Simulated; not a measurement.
## Run report: AlAs, single-point calculation

- system: AlAs (F-43m, 2 atoms in the cell)
- method: DFT, PBE, plane waves, PAW, no spin polarisation

The structure derives from an entry of the Crystallography Open Database. The geometry comes from this level: r2SCAN. It belongs to a series of runs on one base structure; here: scf.mixing.ndim = 2.

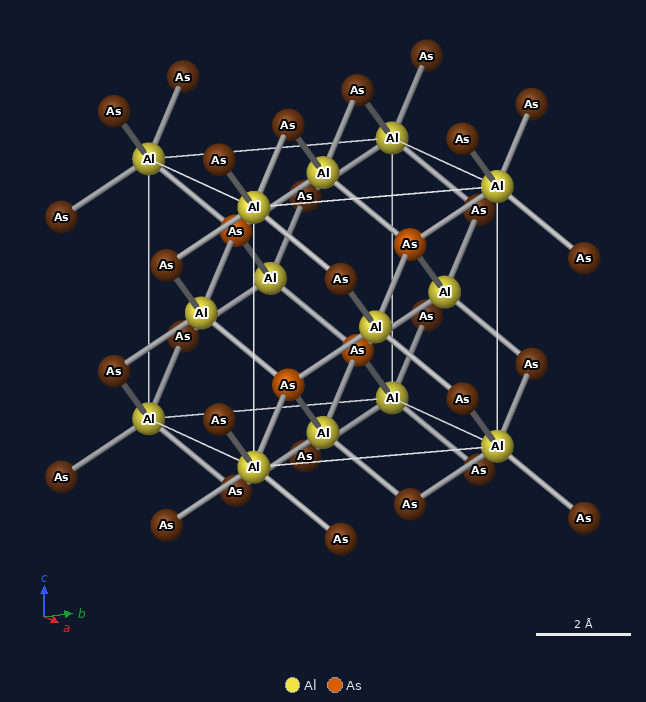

Fig. 1: The input geometry (ball-and-stick view of the cell 4 times as large as that of the calculation, set on its symmetry axes, seen slightly off an axis; neighbours outside the cell are drawn fainter). An atom can appear more than once, as a periodic image. Near neighbours in the periodic cell (some may lie outside the picture): Al has 4 As at 2.46 Å; As has 4 Al at 2.46 Å.

### Input
```yaml
crystal:
  lattice:
    - [0.0, 2.8389251756, 2.8389251756]
    - [2.8389251756, 0.0, 2.8389251756]
    - [2.8389251756, 2.8389251756, 0.0]
  atoms:
    - { symbol: Al, position: [0.0, 0.0, 0.0] }
    - { symbol: As, position: [0.25, 0.25, 0.25] }
kpoints:
  mp_grid: { grid: [6, 6, 6] }
hamiltonian:
  xc: pbe
scf:
  occupations: { method: fixed }
  n_extra_bands: 4
  mixing: { ndim: 2 }
  max_iter: 69
output:
  forces: true
  stress: true
  eigenvalues: true
```

Machine: 4 threads of Arm Neoverse V1, 112 GiB of memory available, shared host.

Launched with:
```bash
dft run input.yaml --threads 4 --pin off --max-ram 3686MiB --backend cpu --events-out ev --progress --plain --runs-dir out
```

### Log
```
scf.n_extra_bands = 4 over 9 filled bands (N_el = 18.0): the run solves 13 bands
Engine: dft, aarch64-unknown-linux-gnu
Pseudopotentials: kind: paw
Pseudopotential: Al, paw, valence charge 3, recommended cutoff 420 eV (normal), Al.paw
Pseudopotential: As, paw, valence charge 15, recommended cutoff 420 eV (normal), As.paw
Functional definition: PBE
  parameter kappa = 0.804
  parameter beta = 0.06672455060314922
  exchange = pbe_x(kappa = kappa, mu = beta*pi^2/3)
  correlation = pbe_c(beta = beta)
Crystal: 2 atoms, lattice volume = 45.761 Å³
Basis set: ecut = 420 eV, 893 PW (Γ), exchange–correlation on 54×54×54 points (8 copies of the dense FFT grid, shifted against one another)
Bands: 13, of which v1, the nominal top of the filled ones, is band 9 counted from 1 (8 counted from 0)
Symmetry: 24 space group operations
Space group: F-43m (ITA 216), of the structure as read, at distance tolerance 3.6e-5 Å
k-points: 16 of 216 (time reversal used)
Non-local potential: Al, projectors of the file, l = 0: 2, l = 1: 2, l = 2: 1
Non-local potential: As, projectors of the file, l = 0: 2, l = 1: 2, l = 2: 3, l = 3: 1
PAW form: soft (Blöchl's): semilocal exchange-correlation on the pseudo side does not see the compensation charge
PAW one-centre angular grid: Al, 110 points (default); XC on 64 Gauss nodes
PAW one-centre angular grid: As, 590 points (default); XC on 64 Gauss nodes
Initial density: superposition of atomic densities (neutral atoms: chi_scale 0, normalization atom), corrected by the library's trained network
Initial wavefunctions: pseudopotential atomic-orbital guess
Functional: x = pbe(κ = 0.804, μ = 0.2195149727645171), c = pbe(β = 0.06672455060314922)
SCF iter   1: F=—  HF=-5394.597680 eV  |F-HF|=—  |Δ(HF+E_count)|=         —  Δρ=1.45e-3  dr2=1.76e-3  ethr=1.77e-3  ⟨swp⟩=4.8  Hψ=1072  notcnv=0  defer=26
preconditioner: auto → Resta (q_TF=auto, 2.335 Å⁻¹)  ε∞=3.5  [insulator: Δε(μ)=1.435 eV  Ē_g=9.858 eV  n_scr=14 (ndim 2)  ℏωp=15.5 eV  f_vac=0.006  ε∞_Penn≈3.5]
SCF iter   2: F=—  HF=-5394.597051 eV  |F-HF|=—  |Δ(HF+E_count)|=   6.29e-4  Δρ=7.33e-4  dr2=4.65e-4  ethr=9.77e-6  ⟨swp⟩=2.1  Hψ=393  notcnv=0  defer=27
SCF iter   3: F=—  HF=-5394.597020 eV  |F-HF|=—  |Δ(HF+E_count)|=   3.09e-5  Δρ=1.93e-4  dr2=2.16e-5  ethr=2.58e-6  ⟨swp⟩=3.0  Hψ=389  notcnv=0  defer=27
SCF iter   4: F=—  HF=-5394.596958 eV  |F-HF|=—  |Δ(HF+E_count)|=   6.16e-5  Δρ=1.05e-4  dr2=9.98e-6  ethr=1.20e-7  ⟨swp⟩=2.0  Hψ=352  notcnv=0  defer=2
SCF iter   5: F=—  HF=-5394.596957 eV  |F-HF|=—  |Δ(HF+E_count)|=   1.07e-6  Δρ=6.32e-5  dr2=3.34e-6  ethr=5.54e-8  ⟨swp⟩=2.3  Hψ=342  notcnv=0
SCF iter   6: F=—  HF=-5394.596959 eV  |F-HF|=—  |Δ(HF+E_count)|=   2.07e-6  Δρ=2.68e-5  dr2=6.58e-7  ethr=1.85e-8  ⟨swp⟩=2.4  Hψ=262  notcnv=0
SCF iter   7: F=—  HF=-5394.596960 eV  |F-HF|=—  |Δ(HF+E_count)|=   5.79e-7  Δρ=1.06e-5  dr2=7.08e-8  ethr=5.56e-10  ⟨swp⟩=5.1  Hψ=1178  notcnv=0
SCF iter   8: F=-5394.596960 eV  HF=-5394.596960 eV  |F-HF|=3.71e-8  |Δ(HF+E_count)|=   1.96e-7  Δρ=6.66e-6  dr2=3.73e-8  ethr=3.93e-10  ⟨swp⟩=5.0  Hψ=949  notcnv=0
SCF 1 converged in 8 iterations: F = -5394.596960 eV  dr2 = 3.73e-8
  greatest PAW one-centre occupation: 0.999 electrons in one spin orbital (limit 2), on the As atom at site 1 (counted from 0), in its partial waves of l = 2
SCF converged after 8 iterations
Free energy (F): -5394.596960 eV
Harris-Foulkes:  -5394.596960 eV  (|F-HF|=3.71e-8)
Internal energy: -5394.596960 eV  (E = F + TS)
E sigma→0 (E₀):  -5394.596960 eV
Fermi energy:    6.273992 eV
--- Per-component energies (eV) ---
  E_band       = -267.749335
  E_kinetic    = 126.598527
  E_local      = -2120.742918  (includes V_loc(G=0)·N_el)
  E_nonlocal   = -659.968459
  E_hartree    = 1133.561246
  E_xc         = -118.998592
  E_vxc        = -108.310312  (∫ρ·V_xc dr)
  E_paw        = -2303.084028  (= ΣΔE_a)
  E_vpaw       = 227.546113  (= ΣTr[D̂ρ^β])
  E_aug_tail   = 0.000006  (compensation charges beyond the density's cutoff)
  E_ewald      = -1451.962742
  E_smearing   = -0.000000  (= −TS)
  E_closure    = 0.000000  (closes the sum)
  Σ components = -5394.596960   (vs F -5394.596960, Δ=0.00e0)
--- Forces (eV/Å), atoms counted from 1 ---
  atom   1  Al     0.00000000    -0.00000000     0.00000000
  atom   2  As    -0.00000000     0.00000000     0.00000000
  max |Σ_I F_I| component: 1.73e-16 eV/Å
--- Stress (GPa, compression-positive) ---
        1.908993      -0.000000      -0.000000
        0.000000       1.908993       0.000000
       -0.000000       0.000000       1.908993
  P = ⅓ Tr σ = 1.9090 GPa (19.090 kbar)
--- Band table (eV; the first three rows and the last of 16) ---
  k-point 0: bands = ["-28.0879", "-28.0879", "-28.0879", "-28.0777", "-28.0777", "-5.5393", "6.2740", "6.2740", "6.2740", "8.2559", "10.5580", "10.5580", "10.5580"]
  k-point 1: bands = ["-28.0879", "-28.0877", "-28.0877", "-28.0776", "-28.0776", "-5.2746", "4.1865", "6.0144", "6.0144", "9.0551", "10.9900", "10.9900", "11.4327"]
  k-point 2: bands = ["-28.0877", "-28.0873", "-28.0873", "-28.0775", "-28.0775", "-4.6064", "1.8164", "5.6184", "5.6184", "8.6123", "11.1328", "11.1328", "13.7333"]
  k-point 15: bands = ["-28.0881", "-28.0867", "-28.0861", "-28.0780", "-28.0770", "-3.5803", "1.1171", "3.3761", "3.6214", "9.4493", "10.3781", "13.3641", "14.0690"]
```

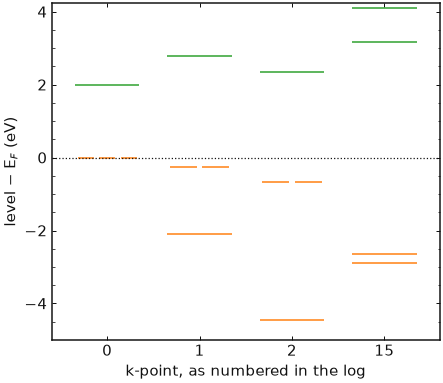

Fig. 2: Kohn–Sham levels near the Fermi level (dotted) at the few k-points that the log prints; levels within 0.02 eV of each other stand side by side. Among these points the highest filled and lowest empty levels are 1.98 eV apart; the gap on the full mesh, 1.46 eV, has an edge at a point that isn't printed.

### Key numbers

| quantity | value |
| --- | --- |
| outcome | converged |
| space group (tolerance 0.01 Å) | F-43m (216) |
| electrons treated | 18 |
| free energy | −5394.5970 eV |
| Fermi energy | 6.274 eV |
| gap on the k-point mesh | 1.46 eV |
| pressure | 1.91 GPa |
| largest force (length of the vector) | under 0.001 eV/Å |
| wall time | 0.57 s (CPU time 1.6 s) |
| peak memory | 0.29 GiB |

### Remarks

Settings chosen away from the usual ones: scf.mixing.ndim = 2.
